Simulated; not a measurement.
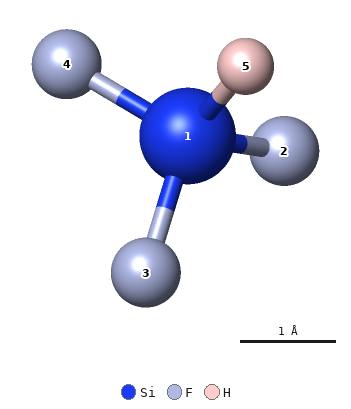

*The input geometry (ball-and-stick view, seen at a tilt; atoms are numbered from 1 in the order of the input).*

Bond lengths as drawn: F–Si 1.57 Å and H–Si 1.46 Å.

## Geometry relaxation, with input and output: SiHF$_{3}$

System: SiHF$_{3}$.
Method: RKS PBE0-D4/def2-TZVP.

Figures and captions count atoms from 1; the log counts them from 0 in places.

Input
```yaml
crystal:
  periodic: [false, false, false]
  atoms:
    - {symbol: Si, position_ang: [-0.233138, -2.074046, -0.236277]}
    - {symbol: F, position_ang: [0.983474, -1.993715, -1.229148]}
    - {symbol: F, position_ang: [-1.254922, -0.937117, -0.613439]}
    - {symbol: F, position_ang: [0.293316, -1.800058, 1.219984]}
    - {symbol: H, position_ang: [-0.875626, -3.384349, -0.313625]}
basis:
  gaussian: {orbitals: def2-TZVP}
hamiltonian: {xc: pbe0, dispersion: d4}
relax: {f_tol: 0.005, max_steps: 200}
```

Run on 8 threads of Intel Xeon @ 2.50GHz, 31 GiB of memory available, shared host.

Launch command:
```bash
dft run in.yaml --threads 8 --pin off --events-out ev --progress --plain --max-ram 19148MiB
```

What the program printed
```
Functional definition: PBE0
  name "PBE0"
  cite "Adamo & Barone, J. Chem. Phys. 110, 6158 (1999) doi:10.1063/1.478522"
  cite "Perdew, Burke & Ernzerhof, Phys. Rev. Lett. 77, 3865 (1996) doi:10.1103/PhysRevLett.77.3865"
  parent pbe
  parameter a = 0.25
  parameter kappa = 0.804
  parameter beta = 0.06672455060314922
  exchange = (1 - a)*pbe_x(kappa = kappa, mu = beta*pi^2/3) + a*exact_x
  correlation = pbe_c(beta = beta)
780 factors; their error is unknown
mean field evaluation 1: about -16039.6568 eV, gradient 5.0e1 eV
mean field evaluation 2: about -16035.8777 eV, gradient 7.4e1 eV
mean field evaluation 4: about -16042.8656 eV, gradient 4.2e-1 eV
mean field evaluation 8: about -16042.9324 eV, gradient 1.8e-2 eV
mean field -16042.93241891 eV, -589.5668921047 hartree, gradient 4.3e-5 eV, S^2 0.000000; 0 other end points of the search recorded, 0 dependent functions left out
the calculation of the forces begins
reference -16042.93243965 eV, -589.5668928669 hartree; 21, 21 occupied and 115, 115 virtual orbitals, 780 factors
relax step   1: F+E_penalty+E_count = -16042.99129475 eV  Δ(F+E_penalty+E_count) = +0.000e0 eV  max|allowed force component| = 8.576e-2 eV/Å  Δτ_max = 0.0000 Å  (22 SCF iters, accepted)
these checks for a lower state are left out or cut short: starts, cluster_reference, orbital_swaps, neighbouring_geometries, increment
780 factors; their error is unknown
mean field evaluation 16: about -16042.9325 eV, gradient 2.8e-5 eV
mean field -16042.93249519 eV, -589.5668949080 hartree, gradient 2.2e-5 eV, S^2 0.000000; 0 other end points of the search recorded, 0 dependent functions left out
the calculation of the forces begins
reference -16042.93251593 eV, -589.5668956702 hartree; 21, 21 occupied and 115, 115 virtual orbitals, 780 factors
relax step   2: F+E_penalty+E_count = -16042.99137387 eV  Δ(F+E_penalty+E_count) = -7.912e-5 eV  max|allowed force component| = 5.342e-2 eV/Å  Δτ_max = 0.0010 Å  (20 SCF iters, accepted)
these checks for a lower state are left out or cut short: starts, cluster_reference, orbital_swaps, neighbouring_geometries, increment
780 factors; their error is unknown
mean field -16042.93253455 eV, -589.5668963546 hartree, gradient 7.2e-6 eV, S^2 0.000000; 0 other end points of the search recorded, 0 dependent functions left out
the calculation of the forces begins
reference -16042.93255529 eV, -589.5668971167 hartree; 21, 21 occupied and 115, 115 virtual orbitals, 780 factors
relax step   3: F+E_penalty+E_count = -16042.99141633 eV  Δ(F+E_penalty+E_count) = -4.247e-5 eV  max|allowed force component| = 1.037e-3 eV/Å  Δτ_max = 0.0012 Å  (21 SCF iters, accepted)
780 factors; their error is unknown
mean field evaluation 32: about -16042.8659 eV, gradient 7.1e-2 eV
```

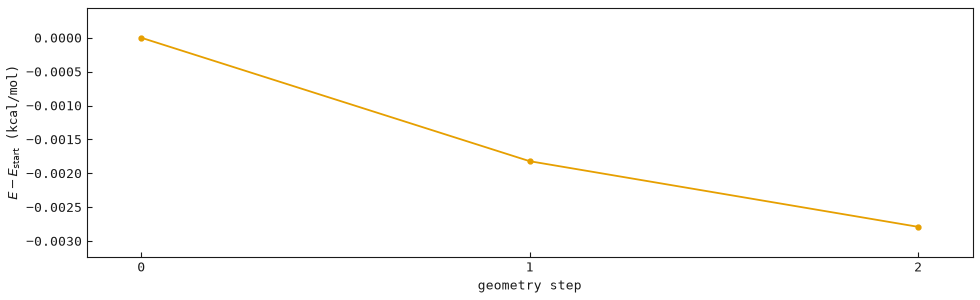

*Progress of the relaxation, step by step (the first geometry is step 0 here and step 1 in the log).*

The atoms keep their places after the best rigid fit (all moves are under 0.005 Å). After 2 geometry steps the energy has fallen by next to nothing (0.0 kcal/mol). Largest force component: 0.086 eV/Å at the start, 0.001 eV/Å at the end.

```
mean field -16042.93253455 eV, -589.5668963546 hartree, gradient 7.2e-6 eV, S^2 0.000000; 1 other end points of the search recorded, 0 dependent functions left out
the calculation of the forces begins
reference -16042.93255529 eV, -589.5668971167 hartree; 21, 21 occupied and 115, 115 virtual orbitals, 780 factors
Total energy: -16042.99143707 eV, -589.5690609823 hartree
Atom 0 at    -0.235236    -2.074448    -0.236648 Å, force    -0.001037     0.000590    -0.000131 eV/Å
Atom 1 at     0.983279    -1.992944    -1.227911 Å, force     0.000912    -0.000047     0.000200 eV/Å
Atom 2 at    -1.253560    -0.936365    -0.613335 Å, force    -0.000517    -0.000930    -0.000317 eV/Å
Atom 3 at     0.294010    -1.799658     1.218831 Å, force     0.001022    -0.000324     0.000341 eV/Å
Atom 4 at    -0.875388    -3.385872    -0.313442 Å, force    -0.000379     0.000711    -0.000093 eV/Å
Dipole moment:    -0.119956    -0.245859    -0.014398 e Å
```

Trajectory as extended XYZ (Å, eV, eV/Å), 3 frames, from step=1 to step=3
```
5
Properties=species:S:1:pos:R:3:forces:R:3 step=1 energy=-16042.99129
Si   -0.2331   -2.0740   -0.2363   -0.0858   0.0166  -0.0177
F     0.9835   -1.9937   -1.2291    0.0175   0.0090   0.0010
F    -1.2549   -0.9371   -0.6134    0.0451  -0.0297   0.0130
F     0.2933   -1.8001    1.2200    0.0157   0.0073   0.0019
H    -0.8756   -3.3843   -0.3136    0.0075  -0.0032   0.0017
5
Properties=species:S:1:pos:R:3:forces:R:3 step=2 energy=-16042.99137
Si   -0.2340   -2.0743   -0.2364   -0.0534   0.0129  -0.0109
F     0.9832   -1.9934   -1.2287    0.0128   0.0050  -0.0006
F    -1.2542   -0.9366   -0.6133    0.0265  -0.0206   0.0076
F     0.2934   -1.7998    1.2195    0.0107   0.0038   0.0031
H    -0.8753   -3.3852   -0.3135    0.0033  -0.0011   0.0008
5
Properties=species:S:1:pos:R:3:forces:R:3 step=3 energy=-16042.99142
Si   -0.2352   -2.0744   -0.2366   -0.0010   0.0006  -0.0001
F     0.9833   -1.9929   -1.2279    0.0009   0.0000   0.0002
F    -1.2536   -0.9364   -0.6133   -0.0005  -0.0009  -0.0003
F     0.2940   -1.7997    1.2188    0.0010  -0.0003   0.0003
H    -0.8754   -3.3859   -0.3134   -0.0004   0.0007  -0.0001
```

Results in brief

| quantity | value |
| --- | --- |
| outcome | converged |
| total energy | −16042.9914 eV |
| mean-field energy | −16042.9326 eV |
| dispersion energy | −0.0589 eV |
| SCF solution under orbital rotations | stable |
| largest force (length of the vector) at the end | 0.001 eV/Å |
| dipole moment | 1.32 D |
| wall time | 2 s (CPU time 11 s) |
| peak memory | 0.54 GiB |
